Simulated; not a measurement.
# SiNH (singlet): one geometry, many settings at distance N2–H3 = 1.850 Å

Aim: run SiNH (singlet) at one geometry under a spread of methods and options, and see what each costs and gives.

The runs use an electronic-structure code, Gaussian basis; the settings change from run to run.

16 further runs of the same task are left out: 12 that didn't finish, 4 set aside as unsound or not needed.

### Step 1. What is computed

The geometry derives from a PBE0/def2-TZVP stationary point (not a proven minimum). One bond is set to the value named and the two fragments are kept rigid.

3 atoms, charge 0, spin multiplicity 1.

Atoms are counted from 1 here; the program's logs count them from 0.

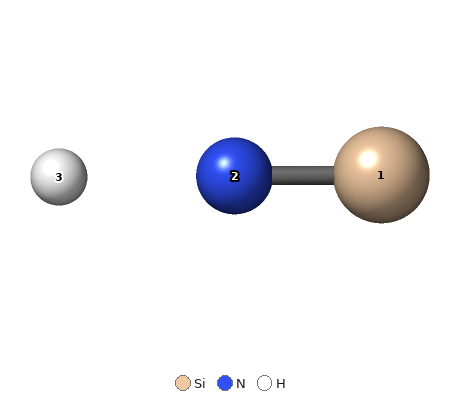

The structure; silicon light orange, nitrogen blue, hydrogen white; atoms are numbered from 1 in the order of the file.

Geometry (Å):

```xyz
3

Si    0.0000    0.0000   -1.6471
N     0.0000    0.0000   -0.1015
H     0.0000    0.0000    1.7485
```

### Step 2. MRCISD+Q(relaxed)(6,4)/cc-pVDZ

in.yaml

```yaml
crystal:
  periodic: [false, false, false]
  atoms:
    - {symbol: Si, position_ang: [0.000000, 0.000000, -1.647091]}
    - {symbol: N, position_ang: [0.000000, 0.000000, -0.101454]}
    - {symbol: H, position_ang: [0.000000, 0.000000, 1.748546]}
basis:
  gaussian: {orbitals: cc-pVDZ}
correlation: {method: fic_mrcisd_q_relaxed, electrons: outside_noble_gas, active_space: {window: {electrons: 6, orbitals: 4}}}
```

Run with:

```
> dft run in.yaml --threads 1 --pin off --events-out ev --progress --plain --max-ram 2393MiB
```

The log of the run:

```text
Functional definition: HF
  name "HF"
  cite "Fock, Z. Phys. 61, 126 (1930) doi:10.1007/BF01340294"
  parent pbe
  exchange = exact_x
  correlation = 0
363 factors; integrals over basis functions are off by at most 1.6e-3 eV
mean field evaluation 1: about -9349.5242 eV, gradient 4.0e1 eV
mean field evaluation 2: about -9349.5288 eV, gradient 4.0e1 eV
mean field evaluation 4: about -9353.7339 eV, gradient 2.6e0 eV
mean field evaluation 8: about -9353.7795 eV, gradient 7.9e-4 eV
mean field -9353.77947682 eV, -343.7450555537 hartree, gradient 2.2e-6 eV, S^2 0.000000; 0 other end points of the search recorded, 0 dependent functions left out; unrestricted orbitals would lower it
reference -9353.77947682 eV, -343.7450555537 hartree; 11, 11 occupied and 26, 26 virtual orbitals, 363 factors
state -9355.45328622 eV, -343.8065669145 hartree
contracted CI cycle   1: correlation 0.00000000 eV, 0.0000000000 hartree, residual 2.14e1 eV
contracted CI cycle   2: correlation -5.71835590 eV, -0.2101457031 hartree, residual 5.13e0 eV
contracted CI cycle   3: correlation -6.18051317 eV, -0.2271296699 hartree, residual 2.23e0 eV
contracted CI cycle   4: correlation -6.26460523 eV, -0.2302199959 hartree, residual 1.01e0 eV
contracted CI cycle   5: correlation -6.28360780 eV, -0.2309183276 hartree, residual 4.00e-1 eV
contracted CI cycle   6: correlation -6.28734350 eV, -0.2310556119 hartree, residual 1.87e-1 eV
contracted CI cycle   7: correlation -6.28811981 eV, -0.2310841410 hartree, residual 9.25e-2 eV
contracted CI cycle   8: correlation -6.28829620 eV, -0.2310906229 hartree, residual 4.68e-2 eV
contracted CI cycle   9: correlation -6.28834168 eV, -0.2310922945 hartree, residual 2.17e-2 eV
contracted CI cycle  10: correlation -6.28835053 eV, -0.2310926197 hartree, residual 9.02e-3 eV
contracted CI cycle  11: correlation -6.28835205 eV, -0.2310926756 hartree, residual 3.54e-3 eV
contracted CI cycle  12: correlation -6.28835229 eV, -0.2310926842 hartree, residual 1.39e-3 eV
state -9355.45328622 eV, -343.8065669145 hartree; corrected -9362.54176515 eV, -344.0670637104 hartree
Total energy: -9362.54176515 eV, -344.0670637104 hartree
```

It took 1.2 s on 1 thread of Arm Neoverse V1, shared host.

From the report: 10 determinants; active occupations 2.00, 2.00, 1.78, 0.22.

### Step 3. BCCD(T)/aug-cc-pVDZ

in.yaml

```yaml
crystal:
  periodic: [false, false, false]
  atoms:
    - {symbol: Si, position_ang: [0.000000, 0.000000, -1.647091]}
    - {symbol: N, position_ang: [0.000000, 0.000000, -0.101454]}
    - {symbol: H, position_ang: [0.000000, 0.000000, 1.748546]}
basis:
  gaussian: {orbitals: aug-cc-pVDZ}
magnetization: {spin_polarized: true, initial_magnetization: 0}
hamiltonian: {xc: {name: PBE0}, pseudopotentials: {relativity: scalar}}
correlation: {method: bccd_t, electrons: valence}
```

Same command.

The log of the run:

```text
Functional definition: PBE0
  name "PBE0"
  cite "Adamo & Barone, J. Chem. Phys. 110, 6158 (1999) doi:10.1063/1.478522"
  cite "Perdew, Burke & Ernzerhof, Phys. Rev. Lett. 77, 3865 (1996) doi:10.1103/PhysRevLett.77.3865"
  parent pbe
  parameter a = 0.25
  parameter kappa = 0.804
  parameter beta = 0.06672455060314922
  exchange = (1 - a)*pbe_x(kappa = kappa, mu = beta*pi^2/3) + a*exact_x
  correlation = pbe_c(beta = beta)
593 factors; integrals over basis functions are off by at most 8.1e-4 eV
mean field evaluation 1: about -9374.7529 eV, gradient 5.4e1 eV
mean field evaluation 2: about -9374.7562 eV, gradient 5.4e1 eV
mean field evaluation 4: about -9383.4134 eV, gradient 3.0e1 eV
mean field evaluation 8: about -9389.2310 eV, gradient 1.3e0 eV
mean field evaluation 16: about -9389.2397 eV, gradient 2.8e-4 eV
mean field evaluation 32: about -9389.2549 eV, gradient 9.7e-2 eV
mean field evaluation 64: about -9345.8904 eV, gradient 2.7e1 eV
mean field -9389.25660987 eV, -345.0488161459 hartree, gradient 3.6e-6 eV, S^2 0.166402; 5 other end points of the search recorded, 0 dependent functions left out
6 core orbitals not correlated: weight in the atoms' cores, before any rotation towards them, 1.000 or more for the frozen orbitals, at most 0.000 for the correlated occupied ones
reference -9369.41792768 eV, -344.3197580228 hartree; 5, 5 occupied and 48, 48 virtual orbitals, 593 factors
second order -8.48304411 eV of doubles, -0.26974346 eV of singles
cycle   1  -7.78730449 eV  change    9.7e-1 eV  update   1.6e-1
cycle   2  -8.29227871 eV  change   -5.0e-1 eV  update   8.5e-2
cycle   3  -8.45189916 eV  change   -1.6e-1 eV  update   3.8e-2
cycle   4  -8.53137684 eV  change   -7.9e-2 eV  update   2.6e-2
cycle   5  -8.55975605 eV  change   -2.8e-2 eV  update   2.1e-2
cycle   6  -8.63160041 eV  change   -7.2e-2 eV  update   1.8e-2
cycle   7  -8.63776634 eV  change   -6.2e-3 eV  update   1.4e-2
cycle   8  -8.65830382 eV  change   -2.1e-2 eV  update   9.0e-3
cycle   9  -8.61694265 eV  change    4.1e-2 eV  update   5.6e-3
cycle  10  -8.64595854 eV  change   -2.9e-2 eV  update   2.9e-3
cycle  11  -8.62631909 eV  change    2.0e-2 eV  update   2.6e-3
cycle  12  -8.62772846 eV  change   -1.4e-3 eV  update   1.1e-3
cycle  13  -8.62828833 eV  change   -5.6e-4 eV  update   6.9e-4
cycle  14  -8.62836349 eV  change   -7.5e-5 eV  update   3.6e-4
cycle  15  -8.62913519 eV  change   -7.7e-4 eV  update   1.8e-4
cycle  16  -8.62924833 eV  change   -1.1e-4 eV  update   8.8e-5
cycle  17  -8.62956768 eV  change   -3.2e-4 eV  update   4.4e-5
cycle  18  -8.62954929 eV  change    1.8e-5 eV  update   1.8e-5
cycle  19  -8.62955112 eV  change   -1.8e-6 eV  update   1.2e-5
perturbative correction -0.61445624 eV, -0.0225808502 hartree
Total energy: -9378.66193504 eV, -344.6594690274 hartree
Relativity: scalar
```

Wall time 7.5 s (1 thread of Arm Neoverse V1, shared host).

From the report: ⟨S²⟩ of the determinant 0.166 (pure singlet: 0.00); correlation -9.2440 eV; largest double amplitude 0.12.

### Step 4. CCSDT(Q)/B on RHF/cc-pVDZ

in.yaml

```yaml
crystal:
  periodic: [false, false, false]
  atoms:
    - {symbol: Si, position_ang: [0.000000, 0.000000, -1.647091]}
    - {symbol: N, position_ang: [0.000000, 0.000000, -0.101454]}
    - {symbol: H, position_ang: [0.000000, 0.000000, 1.748546]}
basis:
  gaussian: {orbitals: cc-pVDZ}
magnetization: {spin_polarized: false}
correlation: {method: ccsdt_q_b, electrons: outside_noble_gas, diis_vectors: 1}
scf: {omitted_lower_state_checks: [cluster_reference]}
```

The command is unchanged.

The log of the run:

```text
Functional definition: HF
  name "HF"
  cite "Fock, Z. Phys. 61, 126 (1930) doi:10.1007/BF01340294"
  parent pbe
  exchange = exact_x
  correlation = 0
these checks for a lower state are left out or cut short: cluster_reference
661 factors; integrals over basis functions are off by at most 2.4e-7 eV
mean field evaluation 1: about -9349.5240 eV, gradient 4.0e1 eV
mean field evaluation 2: about -9349.5288 eV, gradient 4.0e1 eV
mean field evaluation 4: about -9353.7340 eV, gradient 2.6e0 eV
mean field evaluation 8: about -9353.7796 eV, gradient 7.9e-4 eV
mean field -9353.77956673 eV, -343.7450588579 hartree, gradient 2.2e-6 eV, S^2 0.000000; 0 other end points of the search recorded, 0 dependent functions left out; unrestricted orbitals would lower it
6 core orbitals not correlated: weight in the atoms' cores, before any rotation towards them, 1.000 or more for the frozen orbitals, at most 0.000 for the correlated occupied ones
reference -9353.77956673 eV, -343.7450588579 hartree; 5, 5 occupied and 26, 26 virtual orbitals, 661 factors
second order -7.93431080 eV of doubles, -0.00000000 eV of singles
cycle   1  -7.57429226 eV  change    3.6e-1 eV  update   1.7e-1
cycle   2  -8.26101362 eV  change   -6.9e-1 eV  update   1.1e-1
cycle   3  -8.53822229 eV  change   -2.8e-1 eV  update   5.3e-2
cycle   4  -8.73967199 eV  change   -2.0e-1 eV  update   3.2e-2
cycle   5  -8.75987767 eV  change   -2.0e-2 eV  update   2.4e-2
cycle   6  -8.81025180 eV  change   -5.0e-2 eV  update   1.5e-2
cycle   7  -8.82528324 eV  change   -1.5e-2 eV  update   1.1e-2
cycle   8  -8.86015791 eV  change   -3.5e-2 eV  update   7.6e-3
cycle   9  -8.85928700 eV  change    8.7e-4 eV  update   5.8e-3
cycle  10  -8.87088880 eV  change   -1.2e-2 eV  update   4.2e-3
cycle  11  -8.87356596 eV  change   -2.7e-3 eV  update   3.1e-3
cycle  12  -8.88176562 eV  change   -8.2e-3 eV  update   2.2e-3
cycle  13  -8.88094689 eV  change    8.2e-4 eV  update   1.7e-3
cycle  14  -8.88396738 eV  change   -3.0e-3 eV  update   1.3e-3
cycle  15  -8.88448908 eV  change   -5.2e-4 eV  update   9.4e-4
cycle  16  -8.88670052 eV  change   -2.2e-3 eV  update   7.0e-4
cycle  17  -8.88631160 eV  change    3.9e-4 eV  update   5.4e-4
cycle  18  -8.88718652 eV  change   -8.7e-4 eV  update   4.1e-4
cycle  19  -8.88729514 eV  change   -1.1e-4 eV  update   3.0e-4
cycle  20  -8.88793680 eV  change   -6.4e-4 eV  update   2.3e-4
cycle  21  -8.88778060 eV  change    1.6e-4 eV  update   1.7e-4
cycle  22  -8.88804804 eV  change   -2.7e-4 eV  update   1.3e-4
cycle  23  -8.88806993 eV  change   -2.2e-5 eV  update   9.9e-5
cycle  24  -8.88826452 eV  change   -1.9e-4 eV  update   7.6e-5
cycle  25  -8.88820482 eV  change    6.0e-5 eV  update   5.8e-5
cycle  26  -8.88828966 eV  change   -8.5e-5 eV  update   4.5e-5
cycle  27  -8.88829316 eV  change   -3.5e-6 eV  update   3.3e-5
cycle  28  -8.88835374 eV  change   -6.1e-5 eV  update   2.6e-5
cycle  29  -8.88833131 eV  change    2.2e-5 eV  update   2.0e-5
cycle  30  -8.88835876 eV  change   -2.7e-5 eV  update   1.6e-5
cycle  31  -8.88835889 eV  change   -1.3e-7 eV  update   1.1e-5
cycle  32  -8.88837817 eV  change   -1.9e-5 eV  update   8.9e-6
cycle  33  -8.88837017 eV  change    8.0e-6 eV  update   6.8e-6
cycle  34  -8.88837923 eV  change   -9.1e-6 eV  update   5.4e-6
cycle  35  -8.88837889 eV  change    3.4e-7 eV  update   4.0e-6
cycle  36  -8.88838490 eV  change   -6.0e-6 eV  update   3.1e-6
cycle  37  -8.88838209 eV  change    2.8e-6 eV  update   2.4e-6
cycle  38  -8.88838521 eV  change   -3.1e-6 eV  update   1.9e-6
cycle  39  -8.88838492 eV  change    2.9e-7 eV  update   1.4e-6
cycle  40  -8.88838700 eV  change   -2.1e-6 eV  update   1.1e-6
cycle  41  -8.88838588 eV  change    1.1e-6 eV  update   8.5e-7
perturbative correction -0.06845207 eV, -0.0025155672 hartree
Total energy: -9362.73640468 eV, -344.0742165815 hartree
Checks for a lower state left out: cluster_reference
```

Wall time 4.2 s (1 thread of Arm Neoverse V1, shared host).

From the report: correlation -8.9568 eV; T1 0.039; largest double amplitude 0.20.

(Continued in part 2 of 2.)
